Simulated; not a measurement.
## Ni9O10: single-point calculation (part 1 of 2)

The run: single-point calculation of Ni9O10 (19 atoms in the cell). Method and program: DFT PBEsol, scalar-relativistic, plane waves, PAW, spin-polarised.

The structure derives from a Materials Project entry. Figures and captions count atoms from 1; the log counts them from 0 in places.

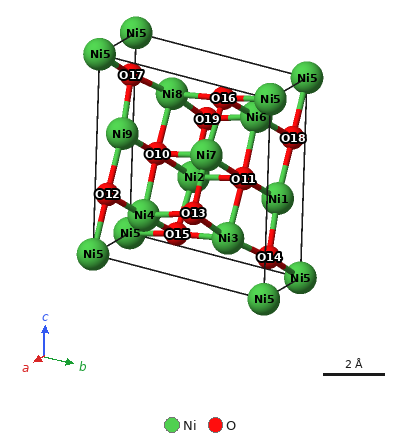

*The structure as given in the input (ball-and-stick view of the cell of the calculation, seen slightly off an axis; atoms are numbered from 1 in the order of the input). An atom can appear more than once, as a periodic image.*

Near neighbours in the periodic cell (some may lie outside the picture): Ni has 6 O at 1.96 to 2.17 Å; O has 6 Ni at 2.06 to 2.17 Å; O has 5 Ni at 1.96 to 2.11 Å.

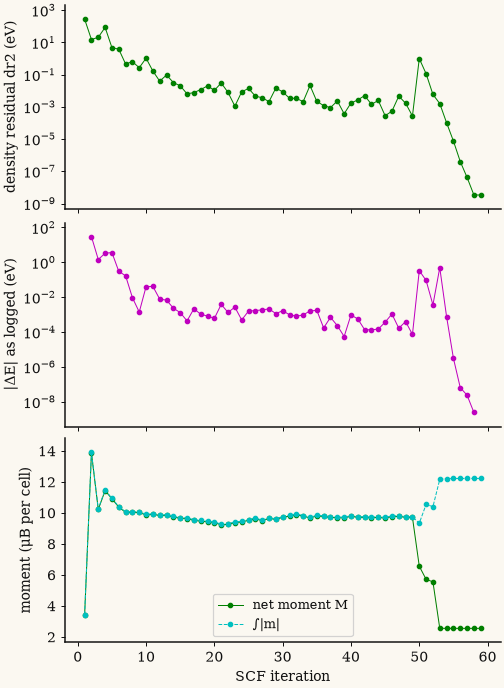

*Convergence of the self-consistent field: density residual dr2, size of the energy change and magnetic moment against the SCF iteration.*

The residual falls unevenly and jumps up by a factor of two or more 11 times on the way down. The net moment goes from 3.4 to 2.6 μB per cell, with excursions between 2.6 and 13.9 on the way.

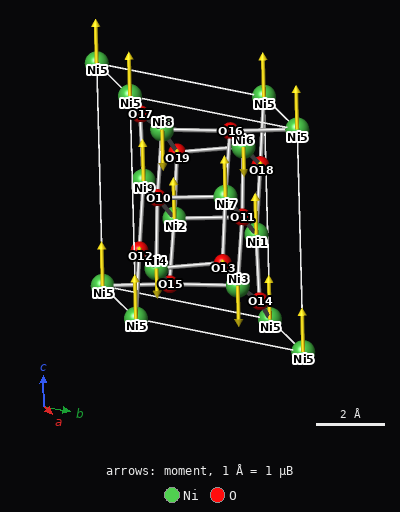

*Magnetic moments of the sites as yellow arrows (ball-and-stick view of the cell of the calculation, seen slightly off an axis; atoms are numbered from 1 in the order of the input); small moments hardly show. The run is collinear, so the axis drawn is arbitrary.*

Site moments: Ni5 (1.34 μB); Ni1, Ni9 (1.26 μB); Ni2, Ni7 (1.25 μB); Ni3, Ni8 (−1.24 μB); Ni4, Ni6 (−0.91 μB); O12, O18 (0.12 μB); O13, O19 (0.11 μB), among others. They are counted near the atoms and needn't add up to the moment of the cell.

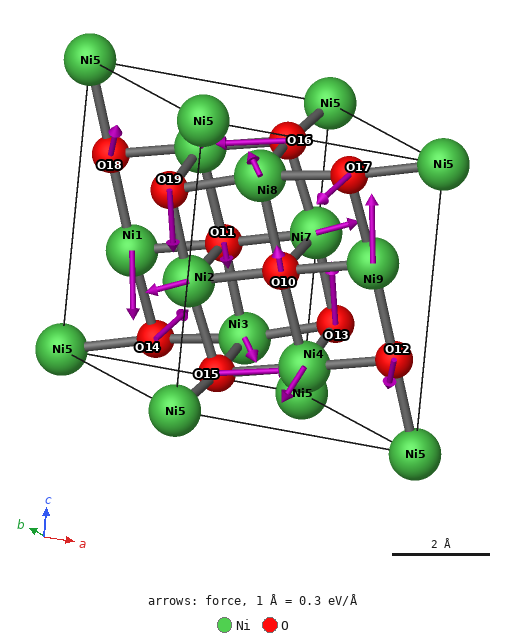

*Forces on the atoms as pink arrows (ball-and-stick view of the cell of the calculation, seen slightly off an axis; atoms are numbered from 1 in the order of the input).*

The largest act on O15, O16 (0.46 eV/Å); O13, O19 (0.44 eV/Å); Ni1, Ni9 (0.43 eV/Å); O14, O17 (0.38 eV/Å), among others. The geometry is not a stationary point of this energy.

The input and output of the run follow.

The input
```yaml
crystal:
  lattice:
    - [5.097167, 0.0, 0.0]
    - [-1.712385, 5.637832, 0.0]
    - [-0.913331, -1.821692, 6.326145]
  atoms:
    - { symbol: Ni, position: [0.196489, 0.893646, 0.393383], spin: 2.0 }
    - { symbol: Ni, position: [0.202174, 0.402859, 0.392319], spin: 2.0 }
    - { symbol: Ni, position: [0.596181, 0.695989, 0.19295], spin: 2.0 }
    - { symbol: Ni, position: [0.613861, 0.206635, 0.199628], spin: 2.0 }
    - { symbol: Ni, position: [0.0, 0.0, 0.0], spin: 2.0 }
    - { symbol: Ni, position: [0.386139, 0.793365, 0.800372], spin: 2.0 }
    - { symbol: Ni, position: [0.797826, 0.597141, 0.607681], spin: 2.0 }
    - { symbol: Ni, position: [0.403819, 0.304011, 0.80705], spin: 2.0 }
    - { symbol: Ni, position: [0.803511, 0.106354, 0.606617], spin: 2.0 }
    - { symbol: O, position: [0.499191, 0.246617, 0.50538] }
    - { symbol: O, position: [0.500809, 0.753383, 0.49462] }
    - { symbol: O, position: [0.901847, 0.051337, 0.300484] }
    - { symbol: O, position: [0.891661, 0.552018, 0.317162] }
    - { symbol: O, position: [0.321425, 0.878595, 0.110553] }
    - { symbol: O, position: [0.323287, 0.339942, 0.105945] }
    - { symbol: O, position: [0.676713, 0.660058, 0.894055] }
    - { symbol: O, position: [0.678575, 0.121405, 0.889447] }
    - { symbol: O, position: [0.098153, 0.948663, 0.699516] }
    - { symbol: O, position: [0.108339, 0.447982, 0.682838] }
basis:
  ecutwfc: 420
kpoints:
  mp_grid: { grid: [4, 4, 4] }
hamiltonian:
  xc: pbesol
scf:
  occupations: { method: gaussian, width: 0.1 }
  lower_state_search: "off"
output:
  forces: true
  stress: true
  eigenvalues: true
  populations: true
magnetization:
  spin_polarized: true
```

Run as:
```bash
dft run input.yaml --threads 4 --pin off --max-ram 10240MiB --backend cpu --events-out ev --progress --plain --runs-dir out
```

What the program printed
```
Engine: dft, x86_64-unknown-linux-gnu
Pseudopotentials: kind: paw
Pseudopotential: Ni, paw, valence charge 18, recommended cutoff 420 eV (normal), Ni.paw
Pseudopotential: O, paw, valence charge 6, recommended cutoff 420 eV (normal), O.paw
Functional definition: PBEsol
  exchange = pbesol_x
  correlation = pbesol_c
Crystal: 19 atoms, lattice volume = 181.794 Å³
Basis set: ecut = 420 eV, 3537 PW (Γ), exchange–correlation on 72×80×90 points (8 copies of the dense FFT grid, shifted against one another)
Bands: 144, of which v1, the nominal top of the filled ones, is band 111 counted from 1 (110 counted from 0)
Symmetry: 2 space group operations
Space group: P-1 (ITA 2), of the structure as read, at distance tolerance 5.7e-5 Å
Magnetic group: BNS 2.4 (UNI 4), of the structure as read, at distance tolerance 5.7e-5 Å
k-points: 36 of 64
Non-local potential: Ni, projectors of the file, l = 0: 3, l = 1: 2, l = 2: 3, l = 3: 1
Non-local potential: O, projectors of the file, l = 0: 2, l = 1: 2, l = 2: 1
PAW form: soft (Blöchl's): semilocal exchange-correlation on the pseudo side does not see the compensation charge
PAW frozen core: Ni, regenerated for the run's functional, and the local potential with it (the file was generated under x = pbe(κ = 0.804, μ = 0.2195149727645171), c = pbe(β = 0.06672455060314922))
PAW frozen core: O, regenerated for the run's functional, and the local potential with it (the file was generated under x = pbe(κ = 0.804, μ = 0.2195149727645171), c = pbe(β = 0.06672455060314922))
PAW one-centre angular grid: Ni, 590 points (default); XC on 64 Gauss nodes
PAW one-centre angular grid: O, 110 points (default); XC on 64 Gauss nodes
Initial density: superposition of atomic densities (chi_scale 0.1, normalization cell, long waves kept (reshape's long-wave potential 0.12 eV rms))
Starting moments: Σ|m| = 18 μB on 9 of 19 sites
Initial wavefunctions: pseudopotential atomic-orbital guess
Functional: x = pbesol(κ = 0.804, μ = 0.12345679012345678), c = pbesol(β = 0.046)
SCF iter   1: F=—  HF=-57869.757174 eV  |F-HF|=—  |Δ(HF+E_count)|=         —  Δρ=3.79e-1 (↑1.02e-1 ↓3.79e-1)  dr2=2.76e2  dr2_m=5.00e1  M=3.392 μB ∫|m|=3.444 μB  β_m=0.30  ethr=3.10e-3  ⟨swp⟩=5.3  Hψ=33827  notcnv=0  defer=3
preconditioner: auto → Kerker (q_TF=auto, 2.821 Å⁻¹)  [metal: Δε(μ)=0.002 eV  Ē_g=13.092 eV  σ=0.100 eV  W_gap=0.01  n_scr=68 (ndim 8)  ℏωp=33.7 eV  f_vac=0.028  D(μ)=12.84/eV (n_scr^D=142)]
spin=Collinear: Kerker preconditioning applied to the charge; magnetization (m = ρ↑ − ρ↓) channel mixes plain (no charge-response kernel on spin).
SCF iter   2: F=—  HF=-57839.810548 eV  |F-HF|=—  |Δ(HF+E_count)|=    2.99e1  Δρ=1.06e-1 (↑1.06e-1 ↓7.48e-2)  dr2=1.50e1  dr2_m=6.17e0  M=13.875 μB ∫|m|=13.902 μB  β_m=0.30  ethr=3.10e-3  ⟨swp⟩=4.0  Hψ=24293  notcnv=0  defer=1637
Mixer restart at iter 2: flushing history
spin-set hold released at iteration 2 (the charge has settled, or the pull on large starting moments outlasts its swing): the magnetisation degrees of freedom join the quasi-Newton model from the next iteration; the mixer history was flushed
SCF iter   3: F=—  HF=-57838.356071 eV  |F-HF|=—  |Δ(HF+E_count)|=    1.45e0  Δρ=1.16e-1 (↑7.99e-2 ↓1.16e-1)  dr2=2.06e1  dr2_m=1.06e1  M=10.232 μB ∫|m|=10.272 μB  β_m=0.36  ethr=3.10e-3  ⟨swp⟩=3.0  Hψ=21029  notcnv=0  defer=1408
SCF iter   4: F=—  HF=-57841.670876 eV  |F-HF|=—  |Δ(HF+E_count)|=    3.31e0  Δρ=1.74e-1 (↑8.03e-2 ↓1.74e-1)  dr2=8.46e1  dr2_m=7.56e0  M=11.438 μB ∫|m|=11.486 μB  β_m=0.11  ethr=3.10e-3  ⟨swp⟩=3.0  Hψ=20721  notcnv=0  defer=1472  recentre
SCF iter   5: F=—  HF=-57838.030188 eV  |F-HF|=—  |Δ(HF+E_count)|=    3.64e0  Δρ=6.74e-2 (↑6.05e-2 ↓6.74e-2)  dr2=4.73e0  dr2_m=4.86e0  M=10.917 μB ∫|m|=10.949 μB  β_m=0.16  ethr=3.10e-3  ⟨swp⟩=3.0  Hψ=19843  notcnv=0  defer=1465
SCF iter   6: F=—  HF=-57838.335121 eV  |F-HF|=—  |Δ(HF+E_count)|=   3.05e-1  Δρ=4.42e-2 (↑3.71e-2 ↓4.42e-2)  dr2=3.78e0  dr2_m=1.72e0  M=10.377 μB ∫|m|=10.411 μB  β_m=0.22  ethr=2.13e-3  ⟨swp⟩=2.1  Hψ=12726  notcnv=0  defer=1453
SCF iter   7: F=—  HF=-57838.504308 eV  |F-HF|=—  |Δ(HF+E_count)|=   1.69e-1  Δρ=1.27e-2 (↑7.38e-3 ↓1.27e-2)  dr2=4.56e-1  dr2_m=4.87e-2  M=10.039 μB ∫|m|=10.078 μB  β_m=0.26  ethr=1.70e-3  ⟨swp⟩=2.1  Hψ=11235  notcnv=0  defer=1453
SCF iter   8: F=—  HF=-57838.513673 eV  |F-HF|=—  |Δ(HF+E_count)|=   9.37e-3  Δρ=1.26e-2 (↑7.60e-3 ↓1.26e-2)  dr2=6.32e-1  dr2_m=4.03e-2  M=10.042 μB ∫|m|=10.083 μB  β_m=0.32  ethr=2.05e-4  ⟨swp⟩=2.0  Hψ=11955  notcnv=0  defer=1452
SCF iter   9: F=—  HF=-57838.512277 eV  |F-HF|=—  |Δ(HF+E_count)|=   1.40e-3  Δρ=6.74e-3 (↑6.60e-3 ↓6.74e-3)  dr2=2.68e-1  dr2_m=1.75e-2  M=10.035 μB ∫|m|=10.075 μB  β_m=0.48  ethr=2.05e-4  ⟨swp⟩=2.0  Hψ=9448  notcnv=0  defer=1452
SCF iter  10: F=—  HF=-57838.552668 eV  |F-HF|=—  |Δ(HF+E_count)|=   4.04e-2  Δρ=1.69e-2 (↑8.91e-3 ↓1.69e-2)  dr2=1.04e0  dr2_m=3.98e-2  M=9.865 μB ∫|m|=9.908 μB  β_m=0.35  ethr=1.21e-4  ⟨swp⟩=2.0  Hψ=11727  notcnv=0  defer=1452  recentre
SCF iter  11: F=—  HF=-57838.511371 eV  |F-HF|=—  |Δ(HF+E_count)|=   4.13e-2  Δρ=5.33e-3 (↑5.33e-3 ↓4.24e-3)  dr2=1.65e-1  dr2_m=3.40e-3  M=9.912 μB ∫|m|=9.953 μB  β_m=0.35  ethr=1.21e-4  ⟨swp⟩=2.0  Hψ=11898  notcnv=0  defer=1452
SCF iter  12: F=—  HF=-57838.503691 eV  |F-HF|=—  |Δ(HF+E_count)|=   7.68e-3  Δρ=2.24e-3 (↑2.24e-3 ↓2.14e-3)  dr2=3.90e-2  dr2_m=3.36e-3  M=9.840 μB ∫|m|=9.881 μB  β_m=0.63  ethr=7.41e-5  ⟨swp⟩=1.5  Hψ=9487  notcnv=0  defer=1452
SCF iter  13: F=—  HF=-57838.510463 eV  |F-HF|=—  |Δ(HF+E_count)|=   6.77e-3  Δρ=4.89e-3 (↑2.62e-3 ↓4.89e-3)  dr2=9.47e-2  dr2_m=4.40e-3  M=9.850 μB ∫|m|=9.891 μB  β_m=0.42  ethr=1.76e-5  ⟨swp⟩=2.0  Hψ=12342  notcnv=0  defer=1452  recentre
SCF iter  14: F=—  HF=-57838.508143 eV  |F-HF|=—  |Δ(HF+E_count)|=   2.32e-3  Δρ=2.72e-3 (↑1.97e-3 ↓2.72e-3)  dr2=3.18e-2  dr2_m=1.89e-3  M=9.735 μB ∫|m|=9.776 μB  β_m=0.48  ethr=1.76e-5  ⟨swp⟩=2.0  Hψ=12719  notcnv=0  defer=1449
SCF iter  15: F=—  HF=-57838.509447 eV  |F-HF|=—  |Δ(HF+E_count)|=   1.30e-3  Δρ=2.49e-3 (↑1.50e-3 ↓2.49e-3)  dr2=2.02e-2  dr2_m=2.14e-3  M=9.664 μB ∫|m|=9.705 μB  β_m=0.41  ethr=1.43e-5  ⟨swp⟩=1.4  Hψ=9700  notcnv=0  defer=1459
SCF iter  16: F=—  HF=-57838.509012 eV  |F-HF|=—  |Δ(HF+E_count)|=   4.35e-4  Δρ=1.82e-3 (↑8.44e-4 ↓1.82e-3)  dr2=6.37e-3  dr2_m=1.44e-3  M=9.641 μB ∫|m|=9.682 μB  β_m=0.69  ethr=9.12e-6  ⟨swp⟩=1.0  Hψ=8951  notcnv=0  defer=1459
SCF iter  17: F=—  HF=-57838.511174 eV  |F-HF|=—  |Δ(HF+E_count)|=   2.16e-3  Δρ=1.88e-3 (↑1.88e-3 ↓1.56e-3)  dr2=7.67e-3  dr2_m=2.90e-3  M=9.527 μB ∫|m|=9.568 μB  β_m=0.85  ethr=2.87e-6  ⟨swp⟩=2.0  Hψ=13188  notcnv=0  defer=1459
SCF iter  18: F=—  HF=-57838.512226 eV  |F-HF|=—  |Δ(HF+E_count)|=   1.05e-3  Δρ=2.10e-3 (↑2.10e-3 ↓1.96e-3)  dr2=1.17e-2  dr2_m=3.66e-3  M=9.473 μB ∫|m|=9.515 μB  β_m=0.40  ethr=2.87e-6  ⟨swp⟩=1.0  Hψ=8950  notcnv=0  defer=1459
SCF iter  19: F=—  HF=-57838.513050 eV  |F-HF|=—  |Δ(HF+E_count)|=   8.24e-4  Δρ=3.23e-3 (↑1.50e-3 ↓3.23e-3)  dr2=2.00e-2  dr2_m=5.58e-3  M=9.427 μB ∫|m|=9.469 μB  β_m=0.26  ethr=2.87e-6  ⟨swp⟩=2.0  Hψ=11500  notcnv=0  defer=1459
SCF iter  20: F=—  HF=-57838.513657 eV  |F-HF|=—  |Δ(HF+E_count)|=   6.07e-4  Δρ=2.56e-3 (↑1.86e-3 ↓2.56e-3)  dr2=1.05e-2  dr2_m=5.62e-3  M=9.384 μB ∫|m|=9.427 μB  β_m=0.67  ethr=2.87e-6  ⟨swp⟩=1.0  Hψ=8995  notcnv=0  defer=1459
SCF iter  21: F=—  HF=-57838.517507 eV  |F-HF|=—  |Δ(HF+E_count)|=   3.85e-3  Δρ=3.42e-3 (↑2.99e-3 ↓3.42e-3)  dr2=3.02e-2  dr2_m=9.66e-3  M=9.227 μB ∫|m|=9.271 μB  β_m=0.99  ethr=2.87e-6  ⟨swp⟩=2.0  Hψ=13941  notcnv=0  defer=1459  recentre
SCF iter  22: F=—  HF=-57838.516174 eV  |F-HF|=—  |Δ(HF+E_count)|=   1.33e-3  Δρ=3.19e-3 (↑1.68e-3 ↓3.19e-3)  dr2=7.83e-3  dr2_m=8.80e-3  M=9.272 μB ∫|m|=9.315 μB  β_m=0.32  ethr=2.87e-6  ⟨swp⟩=2.0  Hψ=13427  notcnv=0  defer=1459
SCF iter  23: F=—  HF=-57838.513480 eV  |F-HF|=—  |Δ(HF+E_count)|=   2.69e-3  Δρ=1.97e-3 (↑1.52e-3 ↓1.97e-3)  dr2=1.10e-3  dr2_m=4.92e-3  M=9.380 μB ∫|m|=9.423 μB  β_m=1.00  ethr=2.87e-6  ⟨swp⟩=1.5  Hψ=9255  notcnv=0  defer=1459
SCF iter  24: F=—  HF=-57838.512988 eV  |F-HF|=—  |Δ(HF+E_count)|=   4.92e-4  Δρ=2.65e-3 (↑1.22e-3 ↓2.65e-3)  dr2=8.48e-3  dr2_m=5.07e-3  M=9.421 μB ∫|m|=9.463 μB  β_m=1.00  ethr=4.96e-7  ⟨swp⟩=2.0  Hψ=14437  notcnv=0  defer=1459
SCF iter  25: F=—  HF=-57838.511394 eV  |F-HF|=—  |Δ(HF+E_count)|=   1.59e-3  Δρ=2.76e-3 (↑6.60e-4 ↓2.76e-3)  dr2=1.39e-2  dr2_m=3.27e-3  M=9.528 μB ∫|m|=9.570 μB  β_m=0.57  ethr=4.96e-7  ⟨swp⟩=2.0  Hψ=14009  notcnv=0  defer=1459
SCF iter  26: F=—  HF=-57838.509693 eV  |F-HF|=—  |Δ(HF+E_count)|=   1.70e-3  Δρ=1.42e-3 (↑1.11e-3 ↓1.42e-3)  dr2=4.60e-3  dr2_m=1.70e-3  M=9.634 μB ∫|m|=9.675 μB  β_m=0.71  ethr=4.96e-7  ⟨swp⟩=2.0  Hψ=15705  notcnv=0  defer=1459
SCF iter  27: F=—  HF=-57838.511564 eV  |F-HF|=—  |Δ(HF+E_count)|=   1.87e-3  Δρ=1.82e-3 (↑1.41e-3 ↓1.82e-3)  dr2=3.66e-3  dr2_m=3.38e-3  M=9.493 μB ∫|m|=9.535 μB  β_m=0.48  ethr=4.96e-7  ⟨swp⟩=2.0  Hψ=16263  notcnv=0  defer=1459
SCF iter  28: F=—  HF=-57838.509449 eV  |F-HF|=—  |Δ(HF+E_count)|=   2.12e-3  Δρ=1.11e-3 (↑9.43e-4 ↓1.11e-3)  dr2=2.10e-3  dr2_m=1.39e-3  M=9.649 μB ∫|m|=9.690 μB  β_m=1.00  ethr=4.96e-7  ⟨swp⟩=2.0  Hψ=16527  notcnv=0  defer=1459
SCF iter  29: F=—  HF=-57838.510590 eV  |F-HF|=—  |Δ(HF+E_count)|=   1.14e-3  Δρ=2.51e-3 (↑9.03e-4 ↓2.51e-3)  dr2=1.47e-2  dr2_m=2.53e-3  M=9.589 μB ∫|m|=9.630 μB  β_m=1.00  ethr=4.96e-7  ⟨swp⟩=2.1  Hψ=14542  notcnv=0  defer=1460  recentre
SCF iter  30: F=—  HF=-57838.508933 eV  |F-HF|=—  |Δ(HF+E_count)|=   1.66e-3  Δρ=1.78e-3 (↑8.59e-4 ↓1.78e-3)  dr2=8.49e-3  dr2_m=1.34e-3  M=9.722 μB ∫|m|=9.764 μB  β_m=0.72  ethr=4.96e-7  ⟨swp⟩=2.0  Hψ=16879  notcnv=0  defer=1460
SCF iter  31: F=—  HF=-57838.507951 eV  |F-HF|=—  |Δ(HF+E_count)|=   9.81e-4  Δρ=1.08e-3 (↑9.03e-4 ↓1.08e-3)  dr2=3.41e-3  dr2_m=8.62e-4  M=9.800 μB ∫|m|=9.841 μB  β_m=1.00  ethr=4.96e-7  ⟨swp⟩=2.0  Hψ=15385  notcnv=0  defer=1460
SCF iter  32: F=—  HF=-57838.507144 eV  |F-HF|=—  |Δ(HF+E_count)|=   8.07e-4  Δρ=9.97e-4 (↑9.97e-4 ↓9.42e-4)  dr2=3.34e-3  dr2_m=7.63e-4  M=9.886 μB ∫|m|=9.928 μB  β_m=0.46  ethr=4.96e-7  ⟨swp⟩=2.0  Hψ=15567  notcnv=0  defer=1460
SCF iter  33: F=—  HF=-57838.508100 eV  |F-HF|=—  |Δ(HF+E_count)|=   9.55e-4  Δρ=1.17e-3 (↑5.11e-4 ↓1.17e-3)  dr2=2.11e-3  dr2_m=7.84e-4  M=9.795 μB ∫|m|=9.836 μB  β_m=0.94  ethr=4.96e-7  ⟨swp⟩=2.0  Hψ=15802  notcnv=0  defer=1460
SCF iter  34: F=—  HF=-57838.509727 eV  |F-HF|=—  |Δ(HF+E_count)|=   1.63e-3  Δρ=2.27e-3 (↑1.85e-3 ↓2.27e-3)  dr2=2.11e-2  dr2_m=1.70e-3  M=9.685 μB ∫|m|=9.726 μB  β_m=0.86  ethr=4.96e-7  ⟨swp⟩=2.0  Hψ=16898  notcnv=0  defer=1460  recentre
SCF iter  35: F=—  HF=-57838.507988 eV  |F-HF|=—  |Δ(HF+E_count)|=   1.74e-3  Δρ=1.09e-3 (↑6.57e-4 ↓1.09e-3)  dr2=2.17e-3  dr2_m=8.31e-4  M=9.803 μB ∫|m|=9.845 μB  β_m=0.14  ethr=4.96e-7  ⟨swp⟩=2.0  Hψ=16535  notcnv=0  defer=1460
SCF iter  36: F=—  HF=-57838.508159 eV  |F-HF|=—  |Δ(HF+E_count)|=   1.72e-4  Δρ=8.94e-4 (↑7.12e-4 ↓8.94e-4)  dr2=1.19e-3  dr2_m=8.33e-4  M=9.779 μB ∫|m|=9.821 μB  β_m=0.34  ethr=4.96e-7  ⟨swp⟩=1.0  Hψ=9200  notcnv=0  defer=1460
SCF iter  37: F=—  HF=-57838.508859 eV  |F-HF|=—  |Δ(HF+E_count)|=   6.99e-4  Δρ=8.85e-4 (↑8.45e-4 ↓8.85e-4)  dr2=8.88e-4  dr2_m=1.05e-3  M=9.711 μB ∫|m|=9.753 μB  β_m=0.98  ethr=4.96e-7  ⟨swp⟩=2.2  Hψ=13871  notcnv=0  defer=1460
SCF iter  38: F=—  HF=-57838.509092 eV  |F-HF|=—  |Δ(HF+E_count)|=   2.33e-4  Δρ=1.09e-3 (↑1.09e-3 ↓9.57e-4)  dr2=2.32e-3  dr2_m=1.14e-3  M=9.698 μB ∫|m|=9.739 μB  β_m=0.11  ethr=4.00e-7  ⟨swp⟩=1.1  Hψ=9028  notcnv=0  defer=1460
SCF iter  39: F=—  HF=-57838.509147 eV  |F-HF|=—  |Δ(HF+E_count)|=   5.53e-5  Δρ=8.69e-4 (↑8.69e-4 ↓8.27e-4)  dr2=3.71e-4  dr2_m=1.13e-3  M=9.684 μB ∫|m|=9.725 μB  β_m=1.00  ethr=4.00e-7  ⟨swp⟩=2.0  Hψ=12974  notcnv=0  defer=1460
SCF iter  40: F=—  HF=-57838.508192 eV  |F-HF|=—  |Δ(HF+E_count)|=   9.54e-4  Δρ=1.02e-3 (↑1.02e-3 ↓5.47e-4)  dr2=1.72e-3  dr2_m=5.90e-4  M=9.788 μB ∫|m|=9.829 μB  β_m=1.00  ethr=1.67e-7  ⟨swp⟩=2.0  Hψ=17001  notcnv=0  defer=1460
SCF iter  41: F=—  HF=-57838.508757 eV  |F-HF|=—  |Δ(HF+E_count)|=   5.64e-4  Δρ=1.44e-3 (↑6.01e-4 ↓1.44e-3)  dr2=2.68e-3  dr2_m=1.31e-3  M=9.722 μB ∫|m|=9.763 μB  β_m=1.00  ethr=1.67e-7  ⟨swp⟩=2.0  Hψ=15631  notcnv=0  defer=1460
SCF iter  42: F=—  HF=-57838.508892 eV  |F-HF|=—  |Δ(HF+E_count)|=   1.36e-4  Δρ=1.71e-3 (↑6.62e-4 ↓1.71e-3)  dr2=4.97e-3  dr2_m=1.47e-3  M=9.715 μB ∫|m|=9.757 μB  β_m=0.31  ethr=1.67e-7  ⟨swp⟩=1.0  Hψ=9074  notcnv=0  defer=1460
SCF iter  43: F=—  HF=-57838.509026 eV  |F-HF|=—  |Δ(HF+E_count)|=   1.34e-4  Δρ=1.26e-3 (↑6.08e-4 ↓1.26e-3)  dr2=1.43e-3  dr2_m=1.28e-3  M=9.693 μB ∫|m|=9.734 μB  β_m=1.00  ethr=1.67e-7  ⟨swp⟩=2.0  Hψ=14163  notcnv=0  defer=1460
```

Timing: the PBEsol single point behind this (19 atoms in its input) needed 10 min of wall time on 4 threads of virtual AMD Turin (Zen 5), with a peak memory of 5.4 GiB. The host was shared, so the time is rough. The program was a development build.
